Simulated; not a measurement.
**CH7GeSi radical: one molecule under many settings**

How do the results and run time of CH7GeSi radical respond when the settings are drawn wide?

The runs use an electronic-structure code, Gaussian basis; the settings change from run to run.

## (1) The relaxed structure

The geometry comes from an earlier relaxation with PBE0-D4 in a triple-zeta def2 set; it is a stationary point, not always the lowest conformer.

10 atoms, charge 0, spin multiplicity 2.

Atoms are counted from 1 here; the program's logs count them from 0.

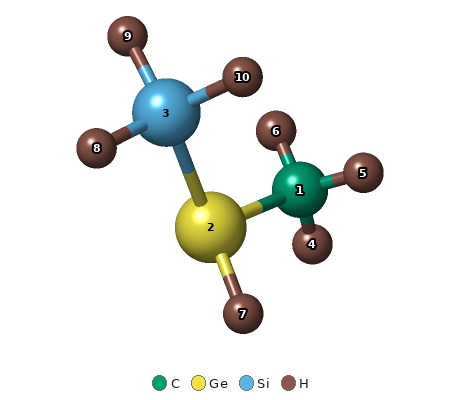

The structure; carbon teal, germanium yellow, silicon blue, hydrogen brown; atoms are numbered from 1 in the order of the file.

## (2) LC-wPBE/6-31G

Set apart from the defaults: restricted open-shell orbitals.

File in.yaml:

```yaml
crystal:
  periodic: [false, false, false]
  atoms:
    - {symbol: C, position_ang: [-1.028158, 1.294740, -0.763849]}
    - {symbol: Ge, position_ang: [-0.242377, -0.504237, -0.827312]}
    - {symbol: Si, position_ang: [0.885812, -1.160683, 1.156079]}
    - {symbol: H, position_ang: [-1.599619, 1.486414, -1.672457]}
    - {symbol: H, position_ang: [-0.235698, 2.042757, -0.684078]}
    - {symbol: H, position_ang: [-1.688748, 1.388313, 0.098195]}
    - {symbol: H, position_ang: [0.639336, -0.650745, -2.090889]}
    - {symbol: H, position_ang: [1.389182, -2.550781, 1.000381]}
    - {symbol: H, position_ang: [-0.074283, -1.121059, 2.291745]}
    - {symbol: H, position_ang: [2.037653, -0.275917, 1.495280]}
basis:
  gaussian: {orbitals: 6-31G}
magnetization: {spin_polarized: false, initial_magnetization: 1}
hamiltonian: {xc: {name: LC-wPBE}}
```

Launch:

```
$ dft run in.yaml --threads 4 --pin off --events-out ev --progress --plain --max-ram 10444MiB
```

Standard output:

```text
Functional definition: LC-wPBE
  name "LC-wPBE"
  cite "Vydrov & Scuseria, J. Chem. Phys. 125, 234109 (2006) doi:10.1063/1.2409292"
  cite "Heyd & Scuseria, J. Chem. Phys. 120, 7274 (2004) doi:10.1063/1.1668634"
  cite "Ernzerhof & Perdew, J. Chem. Phys. 109, 3313 (1998) doi:10.1063/1.476928"
  cite "Perdew, Burke & Ernzerhof, Phys. Rev. Lett. 77, 3865 (1996) doi:10.1103/PhysRevLett.77.3865"
  parent pbe
  parameter omega = 0.4/bohr
  exchange = pbe_x_sr(omega) + exact_x_lr(omega)
  correlation = pbe_c
741 factors; integrals over basis functions are off by at most 4.3e-4 eV
311 factors; integrals over basis functions are off by at most 1.2e-5 eV
mean field evaluation 1: about -65522.4208 eV, gradient 2.6e1 eV
mean field evaluation 2: about -65522.4075 eV, gradient 2.6e1 eV
mean field evaluation 4: about -65524.0826 eV, gradient 1.8e0 eV
mean field evaluation 8: about -65524.0964 eV, gradient 1.5e-2 eV
mean field -65524.09643384 eV, -2407.9661301159 hartree, gradient 3.6e-5 eV, S^2 0.750000; 0 other end points of the search recorded, 0 dependent functions left out
reference -65524.09643385 eV, -2407.9661301162 hartree; 30, 29 occupied and 35, 36 virtual orbitals, 741 factors
Total energy: -65524.09643385 eV, -2407.9661301162 hartree
```

Run time: 1 s. Hardware: 4 threads of Intel Xeon Platinum 8488C, shared host.

## (3) RPBE/def2-mTZVP

Options: multiplicity 4, high accuracy.

in.yaml: that of step 2 with these lines changed.

```diff
@@ -14,4 +14,6 @@
 basis:
-  gaussian: {orbitals: 6-31G}
-magnetization: {spin_polarized: false, initial_magnetization: 1}
-hamiltonian: {xc: {name: LC-wPBE}}
+  gaussian: {orbitals: def2-mTZVP}
+magnetization: {spin_polarized: true, initial_magnetization: 3}
+hamiltonian: {xc: {name: RPBE}}
+accuracy: high
+output: {forces: true}
```

Launched as before.

Standard output (excerpt; [...] marks lines left out):

```text
Functional definition: RPBE
  name "RPBE"
  cite "Hammer, Hansen & Nørskov, Phys. Rev. B 59, 7413 (1999) doi:10.1103/PhysRevB.59.7413"
  cite "Perdew, Burke & Ernzerhof, Phys. Rev. Lett. 77, 3865 (1996) doi:10.1103/PhysRevLett.77.3865"
[...]
1995 factors; integrals over basis functions are off by at most 6.9e-9 eV
[...]
mean field -65536.74354138 eV, -2408.4309027454 hartree, gradient 9.1e-8 eV, S^2 3.753187; 8 other end points of the search recorded, 0 dependent functions left out
[...]
reference -65536.74354598 eV, -2408.4309029144 hartree; 31, 28 occupied and 67, 70 virtual orbitals, 1995 factors
Total energy: -65536.74354598 eV, -2408.4309029144 hartree
Atom 0 at    -1.028158     1.294740    -0.763849 Å, force    -0.301003     1.500121     0.792122 eV/Å
Atom 1 at    -0.242377    -0.504237    -0.827312 Å, force    -0.585357    -1.278272    -0.799666 eV/Å
Atom 2 at     0.885812    -1.160683     1.156079 Å, force     0.571640     1.189149     0.766547 eV/Å
Atom 3 at    -1.599619     1.486414    -1.672457 Å, force    -0.325683    -0.291946    -0.793204 eV/Å
Atom 4 at    -0.235698     2.042757    -0.684078 Å, force     0.381416     0.173202     0.118861 eV/Å
Atom 5 at    -1.688748     1.388313     0.098195 Å, force    -0.127183     0.016215     0.208053 eV/Å
Atom 6 at     0.639336    -0.650745    -2.090889 Å, force     0.463966     0.030437    -0.631454 eV/Å
Atom 7 at     1.389182    -2.550781     1.000381 Å, force     0.135606    -1.006861     0.025390 eV/Å
Atom 8 at    -0.074283    -1.121059     2.291745 Å, force    -0.424675    -0.457688     0.503504 eV/Å
Atom 9 at     2.037653    -0.275917     1.495280 Å, force     0.211272     0.125642    -0.190154 eV/Å
Dipole moment:    -0.075465     0.129641    -0.072406 e Å
```

It took 7.5 s on 4 threads of Intel Xeon Platinum 8488C, shared host; peak memory 0.36 GiB.

Largest force 1.723 eV/Å, dipole 0.80 D, ⟨S²⟩ 3.753.

## (4) wB97/def2-TZVP

This run has atoms shaken by 0.08 Å.

File in.yaml:

```yaml
crystal:
  periodic: [false, false, false]
  atoms:
    - {symbol: C, position_ang: [-1.007208, 1.314550, -0.772728]}
    - {symbol: Ge, position_ang: [-0.322546, -0.231182, -0.777851]}
    - {symbol: Si, position_ang: [0.869265, -1.177813, 1.118227]}
    - {symbol: H, position_ang: [-1.521124, 1.397219, -1.737565]}
    - {symbol: H, position_ang: [-0.280421, 2.103364, -0.752221]}
    - {symbol: H, position_ang: [-1.712675, 1.261869, 0.119417]}
    - {symbol: H, position_ang: [0.630143, -0.495859, -2.154974]}
    - {symbol: H, position_ang: [1.348999, -2.520814, 1.009160]}
    - {symbol: H, position_ang: [-0.028242, -1.042479, 2.361839]}
    - {symbol: H, position_ang: [2.131648, -0.272052, 1.497861]}
basis:
  gaussian: {orbitals: def2-TZVP}
magnetization: {spin_polarized: true, initial_magnetization: 1}
hamiltonian: {xc: {name: wB97}}
output: {forces: true}
```

Launched as before.

Standard output (excerpt; [...] marks lines left out):

```text
Functional definition: wB97
  name "wB97"
  cite "Chai & Head-Gordon, J. Chem. Phys. 128, 084106 (2008) doi:10.1063/1.2834918"
  cite "Becke, J. Chem. Phys. 107, 8554 (1997) doi:10.1063/1.475007"
[...]
  # The coefficients of nought are those of the uniform gas.
[...]
      + integral(e_c_pw_opposite_spin*poly(b97_u_opposite, 1, cos1, cos2, cos3, cos4))
1098 factors; their error is unknown
391 factors; integrals over basis functions are off by at most 1.9e-5 eV
[...]
mean field -65548.76499014 eV, -2408.8726828391 hartree, gradient 4.2e-5 eV, S^2 0.753455; 0 other end points of the search recorded, 0 dependent functions left out
[...]
reference -65548.76497886 eV, -2408.8726824243 hartree; 30, 29 occupied and 128, 129 virtual orbitals, 1098 factors
Total energy: -65548.76497886 eV, -2408.8726824243 hartree
Atom 0 at    -1.007208     1.314550    -0.772728 Å, force    -3.922888     5.471789     0.731727 eV/Å
Atom 1 at    -0.322546    -0.231182    -0.777851 Å, force     4.872483    -8.444977    -1.338000 eV/Å
Atom 2 at     0.869265    -1.177813     1.118227 Å, force     0.184866     2.648443     1.108666 eV/Å
Atom 3 at    -1.521124     1.397219    -1.737565 Å, force    -0.417798     0.315678     0.411003 eV/Å
Atom 4 at    -0.280421     2.103364    -0.752221 Å, force     0.193339     0.747834     0.455457 eV/Å
Atom 5 at    -1.712675     1.261869     0.119417 Å, force     0.624358     1.028417    -1.270040 eV/Å
Atom 6 at     0.630143    -0.495859    -2.154974 Å, force    -0.960942     0.294614     1.401482 eV/Å
Atom 7 at     1.348999    -2.520814     1.009160 Å, force     0.154054    -0.967229    -0.312582 eV/Å
Atom 8 at    -0.028242    -1.042479     2.361839 Å, force     0.413430    -0.215779    -0.734599 eV/Å
Atom 9 at     2.131648    -0.272052     1.497861 Å, force    -1.140901    -0.878790    -0.453114 eV/Å
Dipole moment:    -0.212198     0.262290    -0.036245 e Å
```

Run time: 6 s. Hardware: 4 threads of Intel Xeon Platinum 8488C, shared host; peak memory 0.44 GiB.

Largest force 9.841 eV/Å, dipole 1.63 D, ⟨S²⟩ 0.753.

## (5) B97/def2-TZVPD

Options: multiplicity 4, atoms shaken by 0.08 Å.

File in.yaml:

```yaml
crystal:
  periodic: [false, false, false]
  atoms:
    - {symbol: C, position_ang: [-0.945199, 1.320543, -0.991778]}
    - {symbol: Ge, position_ang: [-0.313190, -0.390026, -0.882100]}
    - {symbol: Si, position_ang: [0.899500, -1.218574, 1.183415]}
    - {symbol: H, position_ang: [-1.653896, 1.372032, -1.772944]}
    - {symbol: H, position_ang: [-0.309815, 1.948453, -0.683719]}
    - {symbol: H, position_ang: [-1.664519, 1.367780, 0.144488]}
    - {symbol: H, position_ang: [0.574112, -0.626393, -2.074732]}
    - {symbol: H, position_ang: [1.393063, -2.521119, 0.853987]}
    - {symbol: H, position_ang: [-0.080643, -1.291732, 2.302636]}
    - {symbol: H, position_ang: [2.199543, -0.225171, 1.569550]}
basis:
  gaussian: {orbitals: def2-TZVPD}
magnetization: {spin_polarized: true, initial_magnetization: 3}
hamiltonian: {xc: {name: B97}}
output: {forces: true}
```

The command is unchanged.

Standard output (excerpt; [...] marks lines left out):

```text
Functional definition: B97
  name "B97"
  cite "Becke, J. Chem. Phys. 107, 8554 (1997) doi:10.1063/1.475007"
[...]
      + integral(e_c_pw_opposite_spin*poly(b97_u_opposite, cos0, cos1, cos2))
1234 factors; their error is unknown
[...]
mean field -65534.75865212 eV, -2408.3579594106 hartree, gradient 1.7e-5 eV, S^2 3.755077; 6 other end points of the search recorded, 0 dependent functions left out
[...]
reference -65534.75872725 eV, -2408.3579621715 hartree; 31, 28 occupied and 166, 169 virtual orbitals, 1234 factors
Total energy: -65534.75872725 eV, -2408.3579621715 hartree
Atom 0 at    -0.945199     1.320543    -0.991778 Å, force    -7.584308    -3.253198     3.263318 eV/Å
Atom 1 at    -0.313190    -0.390026    -0.882100 Å, force    -0.575646    -1.275278    -2.794270 eV/Å
Atom 2 at     0.899500    -1.218574     1.183415 Å, force     3.007712     1.219381     4.310549 eV/Å
Atom 3 at    -1.653896     1.372032    -1.772944 Å, force    -0.556119     0.938647    -0.819873 eV/Å
Atom 4 at    -0.309815     1.948453    -0.683719 Å, force     5.092116     5.489832     1.109859 eV/Å
Atom 5 at    -1.664519     1.367780     0.144488 Å, force     1.384028    -0.085943    -3.073904 eV/Å
Atom 6 at     0.574112    -0.626393    -2.074732 Å, force     0.778564    -0.788167    -1.060419 eV/Å
Atom 7 at     1.393063    -2.521119     0.853987 Å, force     0.192482    -0.901358    -0.627594 eV/Å
Atom 8 at    -0.080643    -1.291732     2.302636 Å, force    -0.038771    -0.113541     0.242073 eV/Å
Atom 9 at     2.199543    -0.225171     1.569550 Å, force    -1.700059    -1.230374    -0.549738 eV/Å
Dipole moment:    -0.256958     0.337710    -0.247424 e Å
```

Run time: 17 s. Hardware: 4 threads of Intel Xeon Platinum 8488C, shared host; peak memory 0.86 GiB.

Largest force 8.874 eV/Å, dipole 2.36 D, ⟨S²⟩ 3.755.

## (6) PBE0/STO-3G

Options: the search for lower states set to full.

File in.yaml:

```yaml
crystal:
  periodic: [false, false, false]
  atoms:
    - {symbol: C, position_ang: [-1.028158, 1.294740, -0.763849]}
    - {symbol: Ge, position_ang: [-0.242377, -0.504237, -0.827312]}
    - {symbol: Si, position_ang: [0.885812, -1.160683, 1.156079]}
    - {symbol: H, position_ang: [-1.599619, 1.486414, -1.672457]}
    - {symbol: H, position_ang: [-0.235698, 2.042757, -0.684078]}
    - {symbol: H, position_ang: [-1.688748, 1.388313, 0.098195]}
    - {symbol: H, position_ang: [0.639336, -0.650745, -2.090889]}
    - {symbol: H, position_ang: [1.389182, -2.550781, 1.000381]}
    - {symbol: H, position_ang: [-0.074283, -1.121059, 2.291745]}
    - {symbol: H, position_ang: [2.037653, -0.275917, 1.495280]}
basis:
  gaussian: {orbitals: STO-3G}
magnetization: {spin_polarized: true, initial_magnetization: 1}
hamiltonian: {xc: {name: PBE0}}
scf: {lower_state_search: full}
```

Same command.

Standard output (excerpt; [...] marks lines left out):

```text
Functional definition: PBE0
  name "PBE0"
  cite "Adamo & Barone, J. Chem. Phys. 110, 6158 (1999) doi:10.1063/1.478522"
  cite "Perdew, Burke & Ernzerhof, Phys. Rev. Lett. 77, 3865 (1996) doi:10.1103/PhysRevLett.77.3865"
  parent pbe
[...]
436 factors; integrals over basis functions are off by at most 3.6e-5 eV
[...]
mean field -64779.86873430 eV, -2380.6162666136 hartree, gradient 2.5e-5 eV, S^2 0.751646; 5 other end points of the search recorded, 0 dependent functions left out
reference -64779.86875241 eV, -2380.6162672790 hartree; 30, 29 occupied and 9, 10 virtual orbitals, 436 factors
Total energy: -64779.86875241 eV, -2380.6162672790 hartree
```

Run time: 1.2 s. Hardware: 4 threads of Intel Xeon Platinum 8488C, shared host.

⟨S²⟩ 0.752.

[end of part 1 of 2]
